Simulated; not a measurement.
## In2O3 (R-3c): F_O, q = 0

Aim: the structure, spin and electronic states of F_O in In2O3 (R-3c) with charge 0. The model is a cell of 80 host atoms with 1 O taken out and 1 F put in.

Method: plane-wave PAW DFT, r2SCAN; relaxation and single points of a defect supercell.

## Step 1: The structure

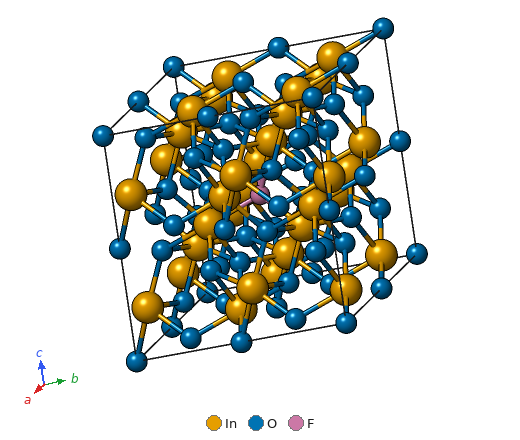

The starting structure, seen slightly off an axis (indium orange, oxygen blue, fluorine pink). Bonds to atoms that aren't drawn are left out. Some periodic images of atoms are drawn too.

The cell holds 80 atoms: 32 In, 47 O and 1 F. Cell: a = 11.607 Å, b = 11.607 Å, c = 11.607 Å, α = 56.7°, β = 56.7°, γ = 56.7°. It derives from In2O3 (space group R-3c). Nearest the centre at fractional (0.523, 0.375, 0.727): F55 at 0.00 Å, In74 at 2.13 Å, In53 at 2.13 Å, In12 at 2.26 Å, In11 at 2.26 Å, O6 at 2.83 Å, O37 at 2.83 Å, O38 at 2.95 Å.

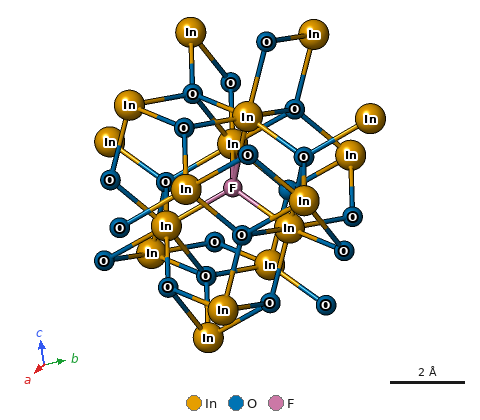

The atoms within 5 Å of the centre.

As a file:

```xyz
80
Lattice="5.5087 3.1804 9.7090 -5.5087 3.1804 9.7090 0.0000 -6.3609 9.7090" Properties=species:S:1:pos:R:3 pbc="T T T"
In    0.0000    0.0000    9.3634
In    0.0000    0.0000   12.4819
In    0.0000    0.0000    5.2001
In    0.0000    0.0000    2.0816
O    -1.9374   -0.1753    6.0681
O     0.8169    1.7655    6.0681
O     1.1205   -1.5902    6.0681
O     1.9374    0.1753    8.4954
O    -1.1205    1.5902    8.4954
O    -0.8169   -1.7655    8.4954
In    0.0000   -3.1804   14.2179
In    0.0000   -3.1804   17.3364
In    0.0000   -3.1804   10.0546
In    0.0000   -3.1804    6.9361
O    -1.9374   -3.3557   10.9226
O     0.8169   -1.4149   10.9226
O     1.1205   -4.7707   10.9226
O     1.9374   -3.0052   13.3499
O    -1.1205   -1.5902   13.3499
O    -0.8169   -4.9460   13.3499
In   -2.7543    1.5902   14.2179
In   -2.7543    1.5902   17.3364
In   -2.7543    1.5902   10.0546
In   -2.7543    1.5902    6.9361
O    -4.6918    1.4149   10.9226
O    -1.9374    3.3557   10.9226
O    -1.6338    0.0000   10.9226
O    -0.8169    1.7655   13.3499
O    -3.8749    3.1804   13.3499
O    -3.5713   -0.1753   13.3499
In   -2.7543   -1.5902   19.0724
In   -2.7543   -1.5902   22.1909
In   -2.7543   -1.5902   14.9091
In   -2.7543   -1.5902   11.7906
O    -4.6918   -1.7655   15.7771
O    -1.9374    0.1753   15.7771
O    -1.6338   -3.1804   15.7771
O    -0.8169   -1.4149   18.2044
O    -3.8749    0.0000   18.2044
O    -3.5713   -3.3557   18.2044
In    2.7543    1.5902   14.2179
In    2.7543    1.5902   17.3364
In    2.7543    1.5902   10.0546
In    2.7543    1.5902    6.9361
O     0.8169    1.4149   10.9226
O     3.5713    3.3557   10.9226
O     3.8749    0.0000   10.9226
O     4.6918    1.7655   13.3499
O     1.6338    3.1804   13.3499
O     1.9374   -0.1753   13.3499
In    2.7543   -1.5902   19.0724
In    2.7543   -1.5902   22.1909
In    2.7543   -1.5902   14.9091
In    2.7543   -1.5902   11.7906
F     0.8169   -1.7655   15.7771
O     3.5713    0.1753   15.7771
O     3.8749   -3.1804   15.7771
O     4.6918   -1.4149   18.2044
O     1.6338    0.0000   18.2044
O     1.9374   -3.3557   18.2044
In    0.0000    3.1804   19.0724
In    0.0000    3.1804   22.1909
In    0.0000    3.1804   14.9091
In    0.0000    3.1804   11.7906
O    -1.9374    3.0052   15.7771
O     0.8169    4.9460   15.7771
O     1.1205    1.5902   15.7771
O     1.9374    3.3557   18.2044
O    -1.1205    4.7707   18.2044
O    -0.8169    1.4149   18.2044
In    0.0000    0.0000   23.9269
In    0.0000    0.0000   27.0454
In    0.0000    0.0000   19.7636
In    0.0000    0.0000   16.6451
O    -1.9374   -0.1753   20.6316
O     0.8169    1.7655   20.6316
O     1.1205   -1.5902   20.6316
O     1.9374    0.1753   23.0589
O    -1.1205    1.5902   23.0589
O    -0.8169   -1.7655   23.0589
```

Screening for the image-charge correction: ε∞ = (5.22, 5.22, 4.98), ε0 = (12.14, 12.14, 15.15), computed on the host (DFPT, PBEsol, on the r2SCAN cell), and a cell off the functional's own equilibrium shifts the ionic part.

The cell's shortest repeat is 11.0 Å.

The run is spin-polarised, with the moment locked to 1 μB.

## Step 2: Relaxation, r2SCAN

Random displacements of about 0.05 Å break the site symmetry at the start, so that the relaxation can reach a distorted minimum if there is one. Forces are taken at one point at (¼, ¼, ¼). The electron count is odd, so at least one spin is unpaired; this run locks the moment at 1 μB.

The input, q0_M1.relax/input.yaml:

```yaml
crystal:
  lattice:
    - [2.75434774, 1.59022343, 4.85449674]
    - [-2.75434774, 1.59022343, 4.85449674]
    - [0.0, -3.1804468, 4.85449676]
  atoms:
    - { symbol: In, position: [0.64293421, 0.64293421, 0.64293421] }
    - { symbol: In, position: [0.85706579, 0.85706579, 0.85706579] }
    - { symbol: In, position: [0.35706579, 0.35706579, 0.35706579] }
    - { symbol: In, position: [0.14293421, 0.14293421, 0.14293421] }
    - { symbol: O, position: [0.04658888, 0.75, 0.45341112] }
    - { symbol: O, position: [0.75, 0.45341112, 0.04658888] }
    - { symbol: O, position: [0.45341112, 0.04658888, 0.75] }
    - { symbol: O, position: [0.95341112, 0.25, 0.54658888] }
    - { symbol: O, position: [0.54658888, 0.95341112, 0.25] }
    - { symbol: O, position: [0.25, 0.54658888, 0.95341112] }
  supercell: [2, 2, 2]
  defects: [{ substitution: { at: 54, symbol: F } }]
basis:
  ecutwfc: 500
  xc_grid: 2
hamiltonian:
  xc: r2scan
  pseudopotentials: { kind: paw, paw: { folder: soft_1 } }
kpoints:
  mp_grid: { grid: [1, 1, 1], shift: [0.25, 0.25, 0.25] }
magnetization:
  spin_polarized: true
  initial_magnetization: 1
  spin_locking: { lock_magnetization: hard }
scf:
  occupations: { method: fixed }
  max_iter: 80
output:
  forces: true
  charged_corrections:
    epsilon: [5.22, 5.22, 4.98]
    static_epsilon: [12.14, 12.14, 15.15]
relax:
  f_tol: 0.02
  max_steps: 80
  random_displacement: { amplitude: 0.05, seed: 9544 }
checkpoint:
  write: "../q0_M1.relax.run"
  compress: false
  write_wavefunctions: true
  write_every: 100000
```

The run is started by

```
dft run input.yaml --threads 4 --pin off --max-ram 15073MiB --backend cpu --events-out ev --progress --plain --runs-dir out
```

Numbers of over 12 decimals in the logs are rounded to 6 here.

Log:

```text
[... repeated set-up lines and file paths are left out, and long positions are rounded to six places ...]
Warning: This run holds its total moment fixed (magnetization.spin_locking.lock_magnetization: hard) and mixes its density by anderson or broyden (scf.mixing.algorithm, typed or taken by auto). [...]
Engine: dft, aarch64-unknown-linux-gnu
Pseudopotentials: kind: paw
Pseudopotential: In, paw, valence charge 13, recommended cutoff 500 eV (meta_gga), soft_1/In.paw
Pseudopotential: O, paw, valence charge 6, recommended cutoff 500 eV (meta_gga), soft_1/O.paw
Pseudopotential: F, paw, valence charge 7, recommended cutoff 500 eV (meta_gga), soft_1/F.paw
Functional definition: r2SCAN
  parameter k0 = 0.174
  parameter k1 = 0.065
  parameter a1 = 4.9479
  exchange = r2scan_x(k0 = k0, k1 = k1, a1 = a1)
  correlation = r2scan_c
Crystal: 80 atoms, lattice volume = 1020.616 Å³
Basis set: ecut = 500 eV, 25859 PW (Γ), exchange–correlation on 180×180×180 points (8 copies of the dense FFT grid, shifted against one another)
Bands: 433, of which v1, the nominal top of the filled ones, is band 353 counted from 1 (352 counted from 0)
Symmetry: 1 space group operations
k-points: 1
Non-local potential: In, projectors of the file, l = 0: 2, l = 1: 2, l = 2: 2, l = 3: 1
Non-local potential: O, projectors of the file, l = 0: 2, l = 1: 2, l = 2: 1
Non-local potential: F, projectors of the file, l = 0: 2, l = 1: 2, l = 2: 1
PAW form: soft (Blöchl's): semilocal exchange-correlation on the pseudo side does not see the compensation charge
PAW frozen core: In, regenerated for the run's functional (the file was generated under x = pbe(κ = 0.804, μ = 0.219515), c = pbe(β = 0.066725))
PAW frozen core: O, regenerated for the run's functional (the file was generated under x = pbe(κ = 0.804, μ = 0.219515), c = pbe(β = 0.066725))
PAW frozen core: F, regenerated for the run's functional (the file was generated under x = pbe(κ = 0.804, μ = 0.219515), c = pbe(β = 0.066725))
PAW one-centre angular grid: In, 590 points (default); XC on 160 Gauss nodes
PAW one-centre angular grid: O, 302 points (default); XC on 160 Gauss nodes
PAW one-centre angular grid: F, 302 points (default); XC on 160 Gauss nodes
Initial density: superposition of atomic densities (chi_scale 0.1, normalization cell, long waves kept (reshape's long-wave potential 0.30 eV rms))
Starting moments: Σ|m| = 1 μB on 80 of 80 sites
Initial wavefunctions: pseudopotential atomic-orbital guess
Functional: x = r2scan, c = r2scan; τ floored in thin density (d = 2e-4 eV/Å³)
SCF iter   1: F=—  HF=-207146.529909 eV  |F-HF|=—  |Δ(HF+E_count)|=         —  Δρ=5.02e-2 (↑4.40e-2 ↓5.02e-2)  dr2=9.35e1  dr2_τ=1.21e0  dr2_m=2.88e-1  M=1.000 μB ∫|m|=1.007 μB  β_m=1.20  ethr=3.10e-3  ⟨swp⟩=5.0  Hψ=2514  notcnv=0  defer=152
preconditioner: auto → Resta (q_TF=auto, 2.565 Å⁻¹)  ε∞=4.0  [insulator: Δε(μ)=0.211 eV  Ē_g=17.834 eV  n_scr=294 (ndim 8)  ℏωp=30.9 eV  f_vac=0.000  ε∞_Penn≈4.0]
spin=Collinear: Resta preconditioning applied to the charge; magnetization (m = ρ↑ − ρ↓) channel mixes plain (no charge-response kernel on spin).
SCF iter   2: F=—  HF=-207136.086058 eV  |F-HF|=—  |Δ(HF+E_count)|=    1.04e1  Δρ=2.74e-2 (↑2.65e-2 ↓2.74e-2)  dr2=2.27e1  dr2_τ=2.36e-1  dr2_m=3.54e-1  M=1.000 μB ∫|m|=1.055 μB  β_m=1.20  ethr=3.10e-3  ⟨swp⟩=3.0  Hψ=1790  notcnv=0  defer=155  κ⁻¹=1.0e0(r=1)
SCF iter   3: F=—  HF=-207134.135615 eV  |F-HF|=—  |Δ(HF+E_count)|=    1.95e0  Δρ=1.73e-2 (↑1.73e-2 ↓1.71e-2)  dr2=9.50e0  dr2_τ=7.34e-2  dr2_m=6.81e-2  M=1.000 μB ∫|m|=1.099 μB  β_m=1.20  ethr=3.10e-3  ⟨swp⟩=2.0  Hψ=1654  notcnv=0  defer=155  κ⁻¹=7.8e-2(r=2)
SCF iter   4: F=—  HF=-207132.822933 eV  |F-HF|=—  |Δ(HF+E_count)|=    1.31e0  Δρ=6.10e-3 (↑5.98e-3 ↓6.10e-3)  dr2=9.59e-1  dr2_τ=1.66e-2  dr2_m=1.56e-2  M=1.000 μB ∫|m|=1.096 μB  β_m=1.20  ethr=1.35e-3  ⟨swp⟩=2.5  Hψ=1612  notcnv=0  defer=155  κ⁻¹=1.9e-2(r=3)
SCF iter   5: F=—  HF=-207132.781390 eV  |F-HF|=—  |Δ(HF+E_count)|=   4.15e-2  Δρ=3.30e-3 (↑3.30e-3 ↓3.23e-3)  dr2=2.61e-1  dr2_τ=4.90e-3  dr2_m=5.99e-4  M=1.000 μB ∫|m|=1.089 μB  β_m=1.20  ethr=1.36e-4  ⟨swp⟩=3.0  Hψ=1445  notcnv=0  defer=157  κ⁻¹=1.8e-3(r=4)
SCF iter   6: F=—  HF=-207132.842435 eV  |F-HF|=—  |Δ(HF+E_count)|=   6.10e-2  Δρ=1.12e-3 (↑1.08e-3 ↓1.12e-3)  dr2=4.03e-2  dr2_τ=4.66e-4  dr2_m=3.71e-4  M=1.000 μB ∫|m|=1.084 μB  β_m=1.20  ethr=3.71e-5  ⟨swp⟩=2.5  Hψ=1424  notcnv=0  defer=157  κ⁻¹=3.3e-4(r=5)
SCF iter   7: F=—  HF=-207132.856604 eV  |F-HF|=—  |Δ(HF+E_count)|=   1.42e-2  Δρ=6.34e-4 (↑6.34e-4 ↓6.18e-4)  dr2=1.08e-2  dr2_τ=1.55e-4  dr2_m=3.42e-5  M=1.000 μB ∫|m|=1.086 μB  β_m=1.20  ethr=5.72e-6  ⟨swp⟩=2.0  Hψ=1423  notcnv=0  defer=157  κ⁻¹=9.6e-5(r=6)
SCF iter   8: F=—  HF=-207132.857533 eV  |F-HF|=—  |Δ(HF+E_count)|=   9.29e-4  Δρ=2.37e-4 (↑2.30e-4 ↓2.37e-4)  dr2=1.54e-3  dr2_τ=2.28e-5  dr2_m=5.09e-6  M=1.000 μB ∫|m|=1.086 μB  β_m=1.20  ethr=1.53e-6  ⟨swp⟩=2.0  Hψ=1423  notcnv=0  defer=157  κ⁻¹=8.1e-6(r=7)
SCF iter   9: F=—  HF=-207132.859150 eV  |F-HF|=—  |Δ(HF+E_count)|=   1.62e-3  Δρ=1.01e-4 (↑9.98e-5 ↓1.01e-4)  dr2=3.29e-4  dr2_τ=4.81e-6  dr2_m=3.01e-6  M=1.000 μB ∫|m|=1.085 μB  β_m=1.20  ethr=2.19e-7  ⟨swp⟩=2.0  Hψ=1430  notcnv=0  defer=157  κ⁻¹=3.8e-6(r=8)
[...]
greatest PAW one-centre occupation: 0.990 electrons in one spin orbital (limit 2), on the In atom at site 73 (counted from 0), in its partial waves of l = 2
relax step   1: F+E_penalty+E_count = -207132.85937641 eV  Δ(F+E_penalty+E_count) = +0.000e0 eV  max|allowed force component| = 3.007e0 eV/Å  Δτ_max = 0.0000 Å  (12 SCF iters, dr2 threshold 1.00e-5 eV, accepted)
[...]
relax step   2: F+E_penalty+E_count = -207134.47106516 eV  Δ(F+E_penalty+E_count) = -1.612e0 eV  max|allowed force component| = 6.584e-1 eV/Å  Δτ_max = 0.1618 Å  (9 SCF iters, dr2 threshold 1.00e-4 eV, accepted)
relax step   3: F+E_penalty+E_count = -207134.83519145 eV  Δ(F+E_penalty+E_count) = -3.641e-1 eV  max|allowed force component| = 5.750e-2 eV/Å  Δτ_max = 0.0739 Å  (9 SCF iters, dr2 threshold 2.71e-5 eV, accepted)
[...]
relax step   4: F+E_penalty+E_count = -207134.83993439 eV  Δ(F+E_penalty+E_count) = -4.743e-3 eV  max|allowed force component| = 8.384e-3 eV/Å  Δτ_max = 0.0120 Å  (9 SCF iters, accepted)
NSCF: frozen V_eff on 1 k-points
the band table was solved once a step of the walk had ended and its energy, with any forces and stress, was formed, with the checks that follow a solve (3364 applications of the Hamiltonian). They found nothing against the state; [...]
iter 1 solved again at ethr=2.08e-12 eV; its pass at ethr=3.10e-3 eV (dr2=1.46e-8 eV) is discarded
SCF iter   1: F=—  HF=-207134.839934 eV  |F-HF|=—  |Δ(HF+E_count)|=         —  Δρ=6.74e-7 (↑6.74e-7 ↓6.74e-7)  dr2=1.43e-8  dr2_τ=1.55e-10  dr2_m=1.64e-10  M=1.000 μB ∫|m|=1.082 μB  β_m=1.20  ethr=2.08e-12  ⟨swp⟩=2.0  Hψ=3032  notcnv=0
SCF iter   2: F=-207134.839934 eV  HF=-207134.839934 eV  |F-HF|=7.89e-9  |Δ(HF+E_count)|=   3.52e-9  Δρ=4.89e-7 (↑4.89e-7 ↓4.87e-7)  dr2=7.96e-9  dr2_τ=7.76e-11  dr2_m=1.20e-11  M=1.000 μB ∫|m|=1.082 μB  ethr=2.03e-12  ⟨swp⟩=2.0  Hψ=1579  notcnv=0
SCF 5 converged in 2 iterations: F = -207134.839934 eV  dr2 = 7.96e-9
NSCF: frozen V_eff on 1 k-points
the band table was solved once a step of the walk had ended and its energy, with any forces and stress, was formed, with the checks that follow a solve (2387 applications of the Hamiltonian). They found nothing against the state; [...]
SCF converged after 2 iterations
Stability not checked: this state was not tested for a lower state beside it, because the mixer in use, unlike msr1, does not test its closes by its own steps (another_mixer; see scf.mixing.algorithm and scf.lower_state_search)
Magnetization: 1.0000 μB (353.0000 up, 352.0000 down)
Absolute magnetization: 1.0514 μB (∫|ρ↑−ρ↓|, with the PAW one-centre terms)
Spin contamination: 0.0001 ħ² per cell (⟨S²⟩ above its minimum at these occupations)
Per-site moments (μB) at R_I (Å): [(0.00387527, 0.877142), (0.00416142, 0.877264), (0.00424407, 0.874705), [... 77 left out ...]
Free energy (F): -207134.839934 eV
Harris-Foulkes:  -207134.839934 eV  (|F-HF|=7.89e-9)
Internal energy: -207134.839934 eV  (E = F + TS)
E sigma→0 (E₀):  -207134.839934 eV
Fermi energy:    10.647583 (↑ 10.647583, ↓ 8.467631) eV
--- Per-component energies (eV) ---
  E_band       = -238.048088
  E_kinetic    = 15240.685552
  E_local      = -45377.810846  (includes V_loc(G=0)·N_el)
  E_nonlocal   = 13094.574053
  E_hartree    = 17881.960050
  E_xc         = -7573.400006
  E_vxc        = -7864.492966  (∫ρ·V_xc dr)
  E_paw        = -143655.453709  (= ΣΔE_a)
  E_vpaw       = -11602.788036  (= ΣTr[D̂ρ^β])
  E_aug_tail   = 0.009459  (compensation charges beyond the density's cutoff)
  E_vtau       = 507.853181  (kinetic-family band-sum trace: ∫τ·v_τ [+ j·A + Jᵃ·Aᵃ] dr)
  E_ewald      = -56774.769449
  E_core_change = 29.364962  (= ΣΔE_core)
  E_smearing   = -0.000000  (= −TS)
  E_closure    = -0.000000  (closes the sum)
  Σ components = -207134.839934   (vs F -207134.839934, Δ=0.00e0)
--- Forces (eV/Å), atoms counted from 1 ---
  atom   1  In    -0.00140394    -0.00032541    -0.00229065
  atom   2  In     0.00321803    -0.00193129    -0.00503266
  [... 3 atoms left out ...]
  atom   6  O      0.00184395    -0.00181430    -0.00456341
  [... 4 atoms left out ...]
  atom  11  In     0.00379282     0.00692124     0.00546639
  atom  12  In     0.00387217     0.00838572    -0.00124050
  [... 5 atoms left out ...]
  atom  18  O     -0.00282379    -0.00064460     0.00483226
  [... 18 atoms left out ...]
  atom  37  O     -0.00120179     0.00001116    -0.00283172
  atom  38  O     -0.00142230    -0.00089760    -0.00269510
  [... 14 atoms left out ...]
  atom  53  In    -0.00331975     0.00262286     0.00174650
  [... 1 atom left out ...]
  atom  55  F      0.00161657    -0.00224538     0.00263558
  [... 3 atoms left out ...]
  atom  59  O      0.00050515     0.00254266    -0.00189555
  [... 14 atoms left out ...]
  atom  74  In     0.00246864    -0.00258040     0.00375111
  [... 6 atoms left out ...]
  max |Σ_I F_I| component: 5.18e-4 eV/Å
--- Band table (eV) ---
  k-point 0 ↑: bands = ["-15.8724", "-9.9594", "-9.6922", "-9.6274", [... 425 left out ...] "19.7900", "19.8418", "19.8587", "19.8777"]
  k-point 0 ↓: bands = ["-15.8646", "-9.9442", "-9.6771", "-9.6129", [... 425 left out ...] "19.8239", "19.8735", "19.8898", "19.9106"]
--- Relaxed structure (4 steps of the walk, 4 accepted, 0 SCFs on fresh bases) ---
  F+E_penalty+E_count = -207134.83993439 eV   max|allowed force component| = 8.384e-3 eV/Å
  atoms:
    - { symbol: In, position: [0.319669, 0.322028, 0.325217] }
    - { symbol: In, position: [0.429332, 0.428533, 0.429170] }
    [... 3 atoms left out ...]
    - { symbol: O, position: [0.376017, 0.230948, 0.017049] }
    [... 4 atoms left out ...]
    - { symbol: In, position: [0.312042, 0.318362, 0.827012] }
    - { symbol: In, position: [0.422768, 0.432465, 0.937820] }
    [... 5 atoms left out ...]
    - { symbol: O, position: [0.477277, 0.128076, 0.773126] }
    [... 18 atoms left out ...]
    - { symbol: O, position: [0.232769, 0.519927, 0.873817] }
    - { symbol: O, position: [0.476685, 0.622705, 0.772573] }
    [... 14 atoms left out ...]
    - { symbol: In, position: [0.686436, 0.165303, 0.674897] }
    [... 1 atom left out ...]
    - { symbol: F, position: [0.532119, 0.375451, 0.717497] }
    [... 3 atoms left out ...]
    - { symbol: O, position: [0.770991, 0.478934, 0.624226] }
    [... 14 atoms left out ...]
    - { symbol: In, position: [0.574891, 0.585519, 0.563401] }
    [... 6 atoms left out ...]
```

It took 8.6 min on 4 threads of Arm Neoverse V2, shared host; peak memory 6.6 GiB.

Relaxation path:

```
step  energy less that of the first step (eV)  largest force component (eV/Å)
   1                                   0.0000                          3.0070
   2                                  -1.6117                          0.6584
   3                                  -1.9758                          0.0575
   4                                  -1.9806                          0.0084
```

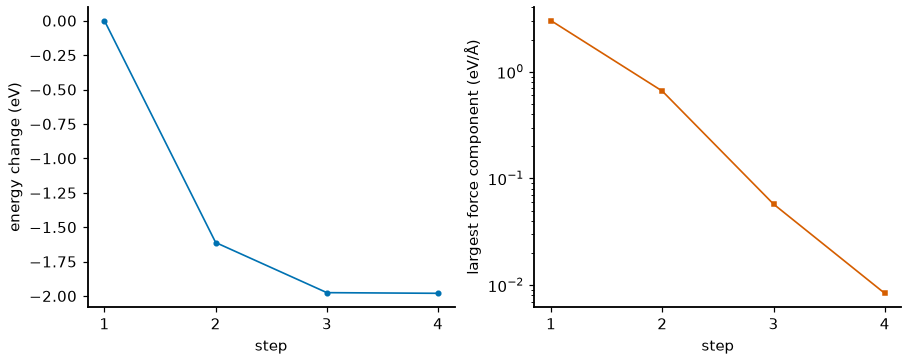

Energy and largest force along the relaxation.

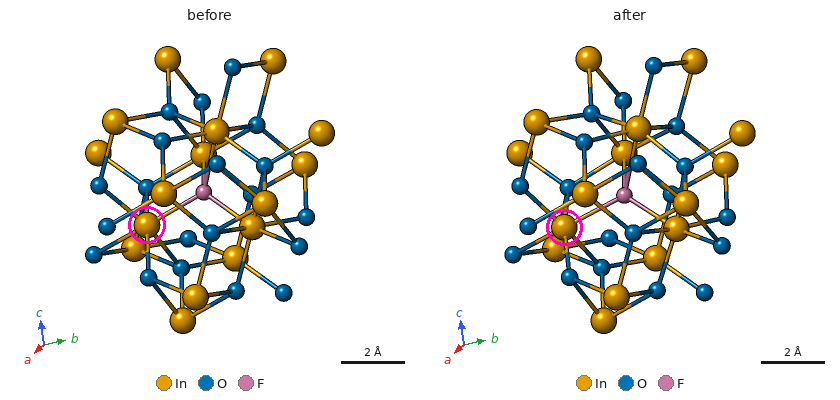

Before and after: the atoms that start within 5 Å of the centre. In53, which moves most, is ringed if it is among them.

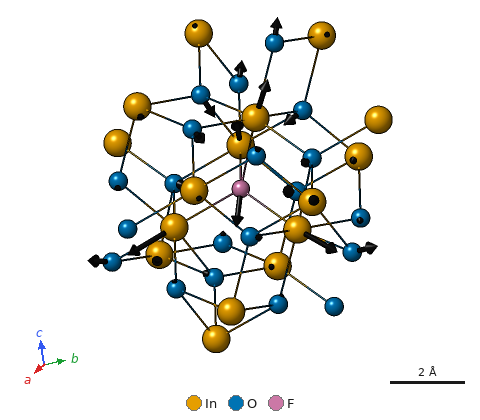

Displacements in the relaxation from the typed sites near the centre, exaggerated, the mean shift taken out; the longest in the cell stands for 0.15 Å.

The atoms that moved most (Å, from the sites as typed, ahead of the random displacement, the mean shift of all atoms taken out):

```
atom      dx      dy      dz  length
In53   0.121   0.008  -0.089   0.151
In74  -0.054   0.109   0.089   0.151
In12  -0.048  -0.063   0.070   0.106
In11  -0.030  -0.073  -0.070   0.106
 F55   0.051   0.090  -0.002   0.104
 O79   0.042  -0.035  -0.057   0.079
 O70  -0.052   0.019   0.057   0.079
  O6  -0.013   0.059  -0.012   0.061
```

The largest force component ends at 0.0084 eV/Å, within the tolerance of 0.02 eV/Å. The energy fell by 1.98 eV, counted from the randomly displaced start.

Neighbours of F55 at the end:

```
atom  distance (Å)
In74         2.225
In53         2.226
In11         2.438
In12         2.441
 O37         2.862
  O6         2.862
 O18         2.930
 O38         2.932
```

(Part 1 of 2 ends here.)

[Logs are printed without paths, hosts, clocks, repeated set-up lines and the standing remarks that a program may print on its own settings, such as how far it seeks lower states.]

[Hosts, paths, dates, database ids (printed as entryN), source tags and the programs' standing remarks are cut or masked in the printed files.]

[A defect's name tells the site on which it was built; relaxed atoms can leave that site.]

[For some hosts the program warned that the k-mesh of the response run may be too coarse for force constants and the static dielectric constant; such warnings are not shown here.]
